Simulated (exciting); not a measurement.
ZrC

```yaml
crystal:
  lattice:
    - [4.73000, 0.00000, 0.00000]
    - [0.00000, 4.73000, 0.00000]
    - [0.00000, 0.00000, 4.73000]
  atoms:
    - { symbol: Zr, position: [0.50000, 0.00000, 0.00000] }
    - { symbol: Zr, position: [0.00000, 0.50000, 0.00000] }
    - { symbol: Zr, position: [0.00000, 0.00000, 0.50000] }
    - { symbol: Zr, position: [0.50000, 0.50000, 0.50000] }
    - { symbol: C, position: [0.00000, 0.00000, 0.00000] }
    - { symbol: C, position: [0.50000, 0.50000, 0.00000] }
    - { symbol: C, position: [0.50000, 0.00000, 0.50000] }
    - { symbol: C, position: [0.00000, 0.50000, 0.50000] }
```

Space group Fm-3m.

Computed with exciting, exciting Kohn-Sham DFT of a periodic cell, PBEsol, all-electron LAPW+lo, shipped species files.

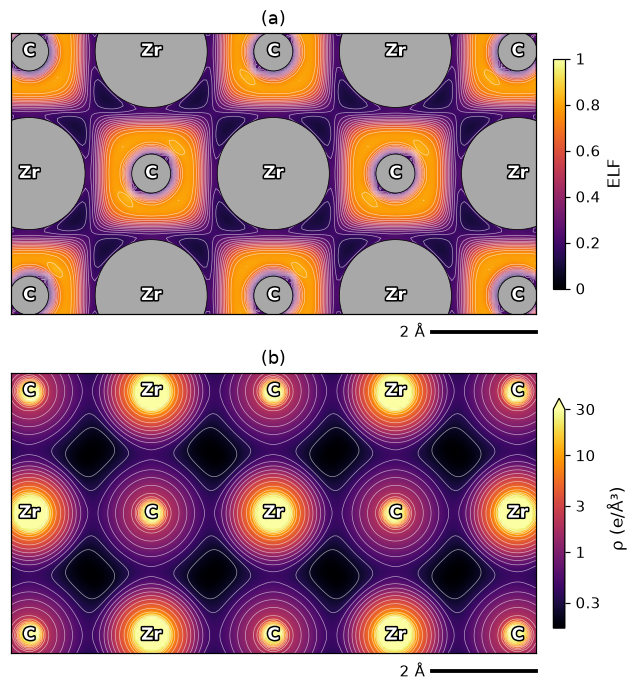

Figure 1. (a) ELF; (b) total electron density on the (100) plane of the conventional cell. Grey discs cover the atomic cores in the ELF map.

What do the fields say about this system?

Atoms in the plane: Zr and C. Zr–C (2.37 Å): ρ is about 0.44 e/Å³ halfway; the ELF peaks at about 0.80 in the valence shell of C, 0.7 Å from its nucleus, and is about 0.25 at the midpoint; no localised pair shows between them. Between the atoms the lowest density in this plane is 0.16 e/Å³.

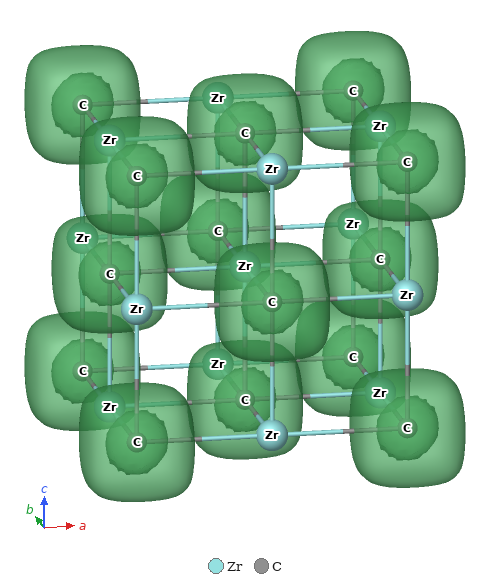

Figure 2. Isosurface of the electron localisation function at 0.6 (green), seen slightly off an axis. Core shells and regions of very low density are left out. Sticks mark near contacts.

Where are the electrons localised?

The ELF exceeds this value in four regions wrapped around C (the valence shell of each), counted in one cell of 8 atoms. Regions shared between cells count once.

Run time: the PBEsol single point behind this (2 atoms in its input) needed 38 s of wall time on 4 threads of Intel Xeon 6975P-C (Granite Rapids). Launch command: `OMP_NUM_THREADS=4 exciting_smp`. The host was shared, so the time is rough.
